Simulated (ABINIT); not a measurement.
# RbCl (Pm-3m): G0W0 in ABINIT against the wavefunction cutoff in GW

Wanted: the cheapest wavefunction cutoff in GW that holds the gap of RbCl (Pm-3m).

Main program and level: ABINIT 10.8.3; LDA and many-body steps on it, plane waves.

## 1. The starting structure

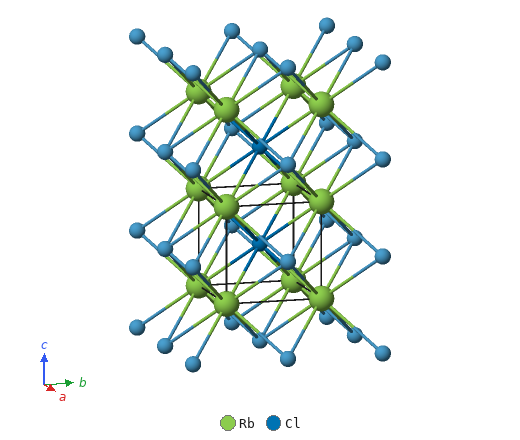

The cell as given, slightly off an axis (rubidium green, chlorine blue). 1×1×2 cells are drawn. Some periodic images of atoms are drawn too.

The cell and positions are those that the Materials Project relaxed with its own functionals (PBE, PBE+U or r2SCAN), kept fixed. This is not the form that RbCl usually takes at ambient conditions.

## 2. Screening, 2×2×2 mesh, 33 bands, screening to 106.1 eV

This step: ABINIT 10.8.3; RPA screening on LDA, plane waves, norm-conserving pseudopotentials.

The RPA dielectric matrix is built and inverted for each q.

Input file run.abi:

```
acell 3*1.0 Angstrom
rprim 
  3.935970510000 0.000000000000 0.000000000000
  0.000000000000 3.935970510000 0.000000000000
  0.000000000000 0.000000000000 3.935970510000
ntypat 2
znucl 37 17
natom 2
typat 1 2
xred 
  0.000000000000 0.000000000000 0.000000000000
  0.500000000000 0.500000000000 0.500000000000
pp_dirpath "pseudos"
pseudos "Rb.upf, Cl.upf"
ecut 24
ngkpt 2 2 2
nshiftk 1
shiftk 0 0 0
kptopt 1
chksymbreak 0
istwfk *1
occopt 1
irdwfk 1
optdriver 3
nband 33
ecuteps 3.9
inclvkb 2
awtr 1
symchi 1
ecutwfn 7.2
indata_prefix "in"
outdata_prefix "out"
tmpdata_prefix "tmp"
```

On the command line:

```sh
OMP_NUM_THREADS=1 mpirun -n 4 abinit run.abi > log
```

What it wrote:

```text
.Version 10.8.3 of ABINIT. v10.8.2 released Aug 2026.

 Symmetries : space group Pm -3 m (#221); Bravais cP (primitive cubic)
[... echo of the input left out ...]
== DATASET  1 ==================================================================
-   mpi_nproc: 4, omp_nthreads: 1 (-1 if OMP is not activated)

--- !DatasetInfo
iteration_state: {dtset: 1, }
dimensions: {natom: 2, nkpt: 4, mband: 33, nsppol: 1, nspinor: 1, nspden: 1, mpw: 389, }
cutoff_energies: {ecut:   7.2, pawecutdg:  -1.0, }
electrons: {nelect:   1.60000000E+01, charge:   0.00000000E+00, occopt:   1.00000000E+00, tsmear:   1.00000000E-02, }

 SCREENING: Calculation of the susceptibility and dielectric matrices

 Based on a program developped by R.W. Godby, V. Olevano, G. Onida, and L. Reining.
 Incorporated in ABINIT by V. Olevano, G.-M. Rignanese, and M. Torrent.
.Using double precision arithmetic ; gwpc =  8

[... cell and pseudopotentials left out ...]
--------------------------------------------------------------------------------

 ==== K-mesh for the wavefunctions ====
 Number of points in the irreducible wedge :     4
[... list of points left out ...]
 Together with 48 symmetry operations and time-reversal symmetry
 yields     8 points in the full Brillouin Zone.

 ==== Q-mesh for the screening function ====
 Number of points in the irreducible wedge :     4
[... list of points left out ...]
 Together with 48 symmetry operations and time-reversal symmetry
 yields     8 points in the full Brillouin Zone.

 setmesh: FFT mesh size selected  =    15x   15x   15
          total number of points  =         3375

 vcoul_init : cutoff-mode = AUXILIARY_FUNCTION
 q-points for optical limit:   1
     1)      0.000010    0.000020    0.000030

- screening: taking advantage of time-reversal symmetry
- Maximum band index for partially occupied states nbvw = 8
- Remaining bands to be divided among processors   nbcw = 25
- Number of bands treated by each node ~6

 Number of electrons calculated from density =   15.9627; Expected =   16.0000
 average of density, n =  0.038793
 r_s =    1.8325
 omega_plasma =   18.9991 [eV]

 calculating chi0 at frequencies [eV] :
  1    0.000000E+00    0.000000E+00
  2    0.000000E+00    1.899907E+01

--------------------------------------------------------------------------------
  q-point number  1        q = ( 0.000000, 0.000000, 0.000000) [r.l.u.]
--------------------------------------------------------------------------------
[... chi0 elements left out ...]
 For q-point:  0.000010 0.000020 0.000030
  dielectric constant =   3.1461
  dielectric constant without local fields =   3.6617

  Average fulfillment of the sum rule on Im[epsilon] for q-point    1 :     47.30  [%]
[... wings left out ...]
  q-point number  2        q = ( 0.500000, 0.000000, 0.000000) [r.l.u.]
--------------------------------------------------------------------------------
[... chi0 elements left out ...]
  Average fulfillment of the sum rule on Im[epsilon] for q-point    2 :     63.85  [%]

 [... 2 further q-points ...]
```

It took 1.8 s on 4 MPI ranks of Arm Neoverse V2, shared host; peak memory 0.07 GiB; 7 s of CPU time.

Numbers from this step:

```
ε∞ with local fields, on this mesh, along the program's q direction : 3.146
the same without local fields                                       : 3.662
plasma frequency                                                    : 19.00 eV
plane waves in the screening matrix                                 : 147
```

Local fields lower ε∞ by 14 %. On a Γ-centred mesh this coarse the value itself is usually too large, while a short band sum pulls it down.

## 3. 7.2 Ha

This step: G0W0 on LDA, plane waves, norm-conserving pseudopotentials.

Edit run.abi of step 2 so:

```diff
@@ -23,8 +23,17 @@
 irdwfk 1
-optdriver 3
+optdriver 4
 nband 33
+gwcalctyp 0
+ecutsigx 7.2
+symsigma 1
+nkptgw 2
+kptgw 
+  0.5000000000 0.5000000000 0.0000000000
+  0.0000000000 0.0000000000 0.0000000000
+bdgw 
+  6 10
+  6 11
 ecuteps 3.9
-inclvkb 2
-awtr 1
-symchi 1
+irdscr 1
+ppmodel 1
 ecutwfn 7.2
```

What it wrote:

```text
.Version 10.8.3 of ABINIT. v10.8.2 released Aug 2026.

 Symmetries : space group Pm -3 m (#221); Bravais cP (primitive cubic)
[... echo of the input left out ...]
== DATASET  1 ==================================================================
-   mpi_nproc: 4, omp_nthreads: 1 (-1 if OMP is not activated)

--- !DatasetInfo
iteration_state: {dtset: 1, }
dimensions: {natom: 2, nkpt: 4, mband: 33, nsppol: 1, nspinor: 1, nspden: 1, mpw: 389, }
cutoff_energies: {ecut:   7.2, pawecutdg:  -1.0, }
electrons: {nelect:   1.60000000E+01, charge:   0.00000000E+00, occopt:   1.00000000E+00, tsmear:   1.00000000E-02, }

 SIGMA: Calculation of the GW corrections

 Based on a program developped by R.W. Godby, V. Olevano, G. Onida, and L. Reining.
 Incorporated in ABINIT by V. Olevano, G.-M. Rignanese, and M. Torrent.
.Using double precision arithmetic ; gwpc =  8

[... cell and pseudopotentials left out ...]
--------------------------------------------------------------------------------

 ==== K-mesh for the wavefunctions ====
 Number of points in the irreducible wedge :     4
[... list of points left out ...]
 Together with 48 symmetry operations and time-reversal symmetry
 yields     8 points in the full Brillouin Zone.

 ==== Q-mesh for screening function ====
 Number of points in the irreducible wedge :     4
[... list of points left out ...]
 Together with 48 symmetry operations and time-reversal symmetry
 yields     8 points in the full Brillouin Zone.

 vcoul_init : cutoff-mode = AUXILIARY_FUNCTION
 q-points for optical limit:   1
     1)      0.000010    0.000020    0.000030
 setmesh: FFT mesh size selected  =    18x   18x   18
          total number of points  =         5832

 Number of electrons calculated from density =   15.9627; Expected =   16.0000
 average of density, n =  0.038793
 r_s =    1.8325
 omega_plasma =   18.9991 [eV]

 === KS Band Gaps ===
  >>>> For spin  1
   Minimum direct gap =   4.6201 [eV], located at k-point      :   0.0000  0.0000  0.0000
   Fundamental gap    =   4.5235 [eV], Top of valence bands at :   0.5000  0.5000  0.0000
                                       Bottom of conduction at :   0.0000  0.0000  0.0000
 SIGMA fundamental parameters:
 PLASMON POLE MODEL  1
 number of plane-waves for SigmaX                  389
 number of plane-waves for SigmaC and W            147
 number of plane-waves for wavefunctions           389
 number of bands                                    33
 number of independent spin polarizations            1
 number of spinorial components                      1
 number of k-points in IBZ                           4
 number of q-points in IBZ                           4
 number of symmetry operations                      48
 number of k-points in BZ                            8
 number of q-points in BZ                            8
 number of frequencies for dSigma/dE                 9
 frequency step for dSigma/dE [eV]                0.25
 number of omega for Sigma on real axis              0
 max omega for Sigma on real axis  [eV]           0.00
 zcut for avoiding poles [eV]                     0.10

 EPSILON^-1 parameters (SCR file):
 dimension of the eps^-1 matrix on file            147
 dimension of the eps^-1 matrix used               147
 number of plane-waves for wavefunctions           389
 number of bands                                    33
 number of q-points in IBZ                           4
 number of frequencies                               2
 number of real frequencies                          1
 number of imag frequencies                          1

 matrix elements of self-energy operator (all in [eV])

 Perturbative Calculation

--- !SelfEnergy_ee
iteration_state: {dtset: 1, }
kpoint     : [   0.500,    0.500,    0.000, ]
spin       : 1
KS_gap     :    5.838
QP_gap     :    8.702
Delta_QP_KS:    2.865
data: !SigmaeeData |
     Band     E0 <VxcDFT>   SigX SigC(E0)      Z dSigC/dE  Sig(E)    E-E0       E
        6  -1.325 -13.376 -17.672   2.886   0.805  -0.242 -14.511  -1.135  -2.460
        7  -1.325 -13.376 -17.672   2.886   0.805  -0.242 -14.511  -1.135  -2.460
        8  -0.461 -14.099 -18.428   2.977   0.804  -0.244 -15.186  -1.087  -1.548
        9   5.377  -8.124  -3.259  -2.802   0.862  -0.160  -6.346   1.778   7.154
       10   6.177  -8.772  -3.774  -2.759   0.861  -0.161  -6.844   1.928   8.106

--- !SelfEnergy_ee
iteration_state: {dtset: 1, }
kpoint     : [   0.000,    0.000,    0.000, ]
spin       : 1
KS_gap     :    4.620
QP_gap     :    7.296
Delta_QP_KS:    2.676
data: !SigmaeeData |
     Band     E0 <VxcDFT>   SigX SigC(E0)      Z dSigC/dE  Sig(E)    E-E0       E
        6  -0.557 -14.033 -18.333   2.956   0.805  -0.242 -15.115  -1.082  -1.639
        7  -0.557 -14.033 -18.333   2.956   0.805  -0.242 -15.115  -1.082  -1.639
        8  -0.557 -14.033 -18.333   2.956   0.805  -0.242 -15.115  -1.082  -1.639
        9   4.063  -8.270  -3.436  -2.979   0.860  -0.163  -6.676   1.594   5.657
       10   5.467  -8.172  -3.317  -2.713   0.862  -0.160  -6.325   1.847   7.314
       11   5.467  -8.172  -3.317  -2.713   0.862  -0.160  -6.325   1.847   7.314

== END DATASET(S) ==============================================================
================================================================================

 -outvars: echo values of variables after computation  --------
           etotal      0.0000000000E+00
            nband          33
             nkpt           4
          spgroup         221
 [... the other variables as echoed above ...]

 Calculation completed.
```

Elapsed: 2.2 s, on 4 MPI ranks; peak memory 0.07 GiB; 8.5 s of CPU time.

This step gave:

| Item | Value |
| --- | --- |
| G0W0 gap on the points computed | 7.205 eV |
| starting gap on the mesh | 4.524 eV |
| k of the valence top | 0.5, 0.5, 0 |
| k of the conduction bottom | 0, 0, 0 |
| Z at the valence top | 0.804 |
| Z at the conduction bottom | 0.86 |
| least direct G0W0 gap on the computed points | 7.296 eV |

## 4. Screening, 2×2×2 mesh, 33 bands, screening to 106.1 eV

This step: RPA screening on LDA, plane waves, norm-conserving pseudopotentials.

Edit run.abi of step 3 so:

```diff
@@ -23,18 +23,9 @@
 irdwfk 1
-optdriver 4
+optdriver 3
 nband 33
-gwcalctyp 0
-ecutsigx 7.2
-symsigma 1
-nkptgw 2
-kptgw 
-  0.5000000000 0.5000000000 0.0000000000
-  0.0000000000 0.0000000000 0.0000000000
-bdgw 
-  6 10
-  6 11
 ecuteps 3.9
-irdscr 1
-ppmodel 1
-ecutwfn 7.2
+inclvkb 2
+awtr 1
+symchi 1
+ecutwfn 12
 indata_prefix "in"
```

What it wrote:

```text
.Version 10.8.3 of ABINIT. v10.8.2 released Aug 2026.

 Symmetries : space group Pm -3 m (#221); Bravais cP (primitive cubic)
[... echo of the input left out ...]
== DATASET  1 ==================================================================
-   mpi_nproc: 4, omp_nthreads: 1 (-1 if OMP is not activated)

--- !DatasetInfo
iteration_state: {dtset: 1, }
dimensions: {natom: 2, nkpt: 4, mband: 33, nsppol: 1, nspinor: 1, nspden: 1, mpw: 840, }
cutoff_energies: {ecut:  12.0, pawecutdg:  -1.0, }
electrons: {nelect:   1.60000000E+01, charge:   0.00000000E+00, occopt:   1.00000000E+00, tsmear:   1.00000000E-02, }

 SCREENING: Calculation of the susceptibility and dielectric matrices

 Based on a program developped by R.W. Godby, V. Olevano, G. Onida, and L. Reining.
 Incorporated in ABINIT by V. Olevano, G.-M. Rignanese, and M. Torrent.
.Using double precision arithmetic ; gwpc =  8

[... cell and pseudopotentials left out ...]
--------------------------------------------------------------------------------

 ==== K-mesh for the wavefunctions ====
 Number of points in the irreducible wedge :     4
[... list of points left out ...]
 Together with 48 symmetry operations and time-reversal symmetry
 yields     8 points in the full Brillouin Zone.

 ==== Q-mesh for the screening function ====
 Number of points in the irreducible wedge :     4
[... list of points left out ...]
 Together with 48 symmetry operations and time-reversal symmetry
 yields     8 points in the full Brillouin Zone.

 setmesh: FFT mesh size selected  =    18x   18x   18
          total number of points  =         5832

 vcoul_init : cutoff-mode = AUXILIARY_FUNCTION
 q-points for optical limit:   1
     1)      0.000010    0.000020    0.000030

- screening: taking advantage of time-reversal symmetry
- Maximum band index for partially occupied states nbvw = 8
- Remaining bands to be divided among processors   nbcw = 25
- Number of bands treated by each node ~6

 Number of electrons calculated from density =   15.9957; Expected =   16.0000
 average of density, n =  0.038873
 r_s =    1.8313
 omega_plasma =   19.0187 [eV]

 calculating chi0 at frequencies [eV] :
  1    0.000000E+00    0.000000E+00
  2    0.000000E+00    1.901871E+01

--------------------------------------------------------------------------------
  q-point number  1        q = ( 0.000000, 0.000000, 0.000000) [r.l.u.]
--------------------------------------------------------------------------------
[... chi0 elements left out ...]
 For q-point:  0.000010 0.000020 0.000030
  dielectric constant =   3.1272
  dielectric constant without local fields =   3.6221

  Average fulfillment of the sum rule on Im[epsilon] for q-point    1 :     47.42  [%]
[... wings left out ...]
  q-point number  2        q = ( 0.500000, 0.000000, 0.000000) [r.l.u.]
--------------------------------------------------------------------------------
[... chi0 elements left out ...]
  Average fulfillment of the sum rule on Im[epsilon] for q-point    2 :     63.94  [%]

 [... 2 further q-points ...]
```

It took 1.9 s on 4 MPI ranks; peak memory 0.07 GiB.

Numbers from this step:

| Property | Result |
| --- | --- |
| ε∞ with local fields, on this mesh, along the program's q direction | 3.127 |
| the same without local fields | 3.622 |
| plasma frequency | 19.02 eV |
| plane waves in the screening matrix | 147 |

## 5. 12 Ha

The self-energy is evaluated for the states that the input lists, and the levels follow from it, in one-shot runs by the linearised quasiparticle equation.

This step: G0W0 on LDA, plane waves, norm-conserving pseudopotentials.

Edit run.abi of step 4 so:

```diff
@@ -23,8 +23,17 @@
 irdwfk 1
-optdriver 3
+optdriver 4
 nband 33
+gwcalctyp 0
+ecutsigx 12
+symsigma 1
+nkptgw 2
+kptgw 
+  0.5000000000 0.5000000000 0.0000000000
+  0.0000000000 0.0000000000 0.0000000000
+bdgw 
+  6 10
+  6 11
 ecuteps 3.9
-inclvkb 2
-awtr 1
-symchi 1
+irdscr 1
+ppmodel 1
 ecutwfn 12
```

What it wrote:

```text
.Version 10.8.3 of ABINIT. v10.8.2 released Aug 2026.

 Symmetries : space group Pm -3 m (#221); Bravais cP (primitive cubic)
[... echo of the input left out ...]
== DATASET  1 ==================================================================
-   mpi_nproc: 4, omp_nthreads: 1 (-1 if OMP is not activated)

--- !DatasetInfo
iteration_state: {dtset: 1, }
dimensions: {natom: 2, nkpt: 4, mband: 33, nsppol: 1, nspinor: 1, nspden: 1, mpw: 840, }
cutoff_energies: {ecut:  12.0, pawecutdg:  -1.0, }
electrons: {nelect:   1.60000000E+01, charge:   0.00000000E+00, occopt:   1.00000000E+00, tsmear:   1.00000000E-02, }

 SIGMA: Calculation of the GW corrections

 Based on a program developped by R.W. Godby, V. Olevano, G. Onida, and L. Reining.
 Incorporated in ABINIT by V. Olevano, G.-M. Rignanese, and M. Torrent.
.Using double precision arithmetic ; gwpc =  8

[... cell and pseudopotentials left out ...]
--------------------------------------------------------------------------------

 ==== K-mesh for the wavefunctions ====
 Number of points in the irreducible wedge :     4
[... list of points left out ...]
 Together with 48 symmetry operations and time-reversal symmetry
 yields     8 points in the full Brillouin Zone.

 ==== Q-mesh for screening function ====
 Number of points in the irreducible wedge :     4
[... list of points left out ...]
 Together with 48 symmetry operations and time-reversal symmetry
 yields     8 points in the full Brillouin Zone.

 vcoul_init : cutoff-mode = AUXILIARY_FUNCTION
 q-points for optical limit:   1
     1)      0.000010    0.000020    0.000030
 setmesh: FFT mesh size selected  =    24x   24x   24
          total number of points  =        13824

 Number of electrons calculated from density =   15.9957; Expected =   16.0000
[...]
number of omega for Sigma on real axis              0
 max omega for Sigma on real axis  [eV]           0.00
 zcut for avoiding poles [eV]                     0.10

 EPSILON^-1 parameters (SCR file):
 dimension of the eps^-1 matrix on file            147
 dimension of the eps^-1 matrix used               147
 number of plane-waves for wavefunctions           799
 number of bands                                    33
 number of q-points in IBZ                           4
 number of frequencies                               2
 number of real frequencies                          1
 number of imag frequencies                          1

 matrix elements of self-energy operator (all in [eV])

 Perturbative Calculation

--- !SelfEnergy_ee
iteration_state: {dtset: 1, }
kpoint     : [   0.500,    0.500,    0.000, ]
spin       : 1
KS_gap     :    5.838
QP_gap     :    8.761
Delta_QP_KS:    2.923
data: !SigmaeeData |
     Band     E0 <VxcDFT>   SigX SigC(E0)      Z dSigC/dE  Sig(E)    E-E0       E
        6  -1.325 -13.397 -17.749   2.875   0.803  -0.246 -14.583  -1.186  -2.510
        7  -1.325 -13.397 -17.749   2.875   0.803  -0.246 -14.583  -1.186  -2.510
        8  -0.461 -14.120 -18.509   2.962   0.803  -0.245 -15.266  -1.146  -1.607
[...]
--- !SelfEnergy_ee
iteration_state: {dtset: 1, }
kpoint     : [   0.000,    0.000,    0.000, ]
spin       : 1
KS_gap     :    4.620
QP_gap     :    7.355
Delta_QP_KS:    2.735
data: !SigmaeeData |
     Band     E0 <VxcDFT>   SigX SigC(E0)      Z dSigC/dE  Sig(E)    E-E0       E
[...]
10   5.467  -8.182  -3.334  -2.713   0.862  -0.161  -6.343   1.839   7.306
       11   5.467  -8.182  -3.334  -2.713   0.862  -0.161  -6.343   1.839   7.306

== END DATASET(S) ==============================================================
================================================================================

 -outvars: echo values of variables after computation  --------
           etotal      0.0000000000E+00
            nband          33
             nkpt           4
          spgroup         221
 [... the other variables as echoed above ...]

 Calculation completed.
```

The job ended after 2.2 s (4 MPI ranks; peak memory 0.08 GiB; 8.7 s of CPU time).

Numbers from this step:

```yaml
g0w0_gap_on_the_points_computed: 7.264 eV
starting_gap_on_the_mesh: 4.524 eV
k_of_the_valence_top: 0.5, 0.5, 0
k_of_the_conduction_bottom: 0, 0, 0
z_at_the_valence_top: 0.803
z_at_the_conduction_bottom: 0.859
least_direct_g0w0_gap_on_the_computed_points: 7.355 eV
```

The gap on the mesh goes from 4.52 eV to 7.26 eV, a correction of +2.74 eV.

[end of part 1 of 2]

[Paths, hosts, dates, memory and timing lines, banners, echoed tables and standing remarks are left out of the program output.]

[Logs are printed without paths, hosts, clocks, repeated set-up lines and the standing remarks that a program may print on its own settings, such as how far it seeks lower states.]

[Runs of the session that timed out or met a known fault of the program may be left out.]

[Hosts, paths, dates, database ids (printed as entryN), source tags and the programs' standing remarks are cut or masked in the printed files.]

[G0W0 gaps are taken among the corrected bands and points alone; a level outside them can change the order at an edge.]

[Where the unnamed code stands beside ABINIT at settings called matched, ABINIT's density can come from a denser mesh and the files from another edition; pairs whose starting gaps differed by over 0.03 eV were left out, so agreement reads better than it is.]
